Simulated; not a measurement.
# Pb on the Ba site in BaZrO₃: how the atoms around it move

Pb on the Ba site in BaZrO₃, a crystal with space group Pm3̄m: neutral, in a supercell of 40 atoms. The atoms were relaxed with r²SCAN.

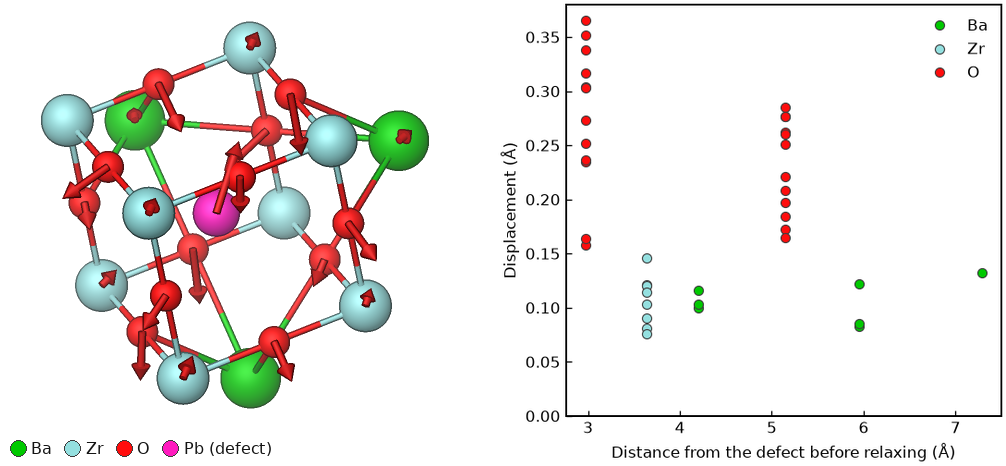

Left: the surroundings of the defect before relaxing, with arrows 4 times as long as the displacements. Right: how far each other atom moves.

The nearest neighbours of the Pb atom are twelve O. Some of them move toward it and others away: O from 2.97 Å to 2.38–3.57 Å. Four Zr from farther out come as near as that, 3.35–3.59 Å away. Pb itself leaves the site's centre by 0.40 Å. The largest displacement of another atom is 0.37 Å; beyond 4.2 Å, half the shortest distance between a defect and its periodic image, no atom moves by more than 0.29 Å.

The run (relaxation of atoms, r2SCAN, Ba7Zr8PbO24, 40 atoms, k-mesh 1×1×1, cutoff 500 eV) took 93 s on 4 threads of Arm Neoverse V2, shared host.
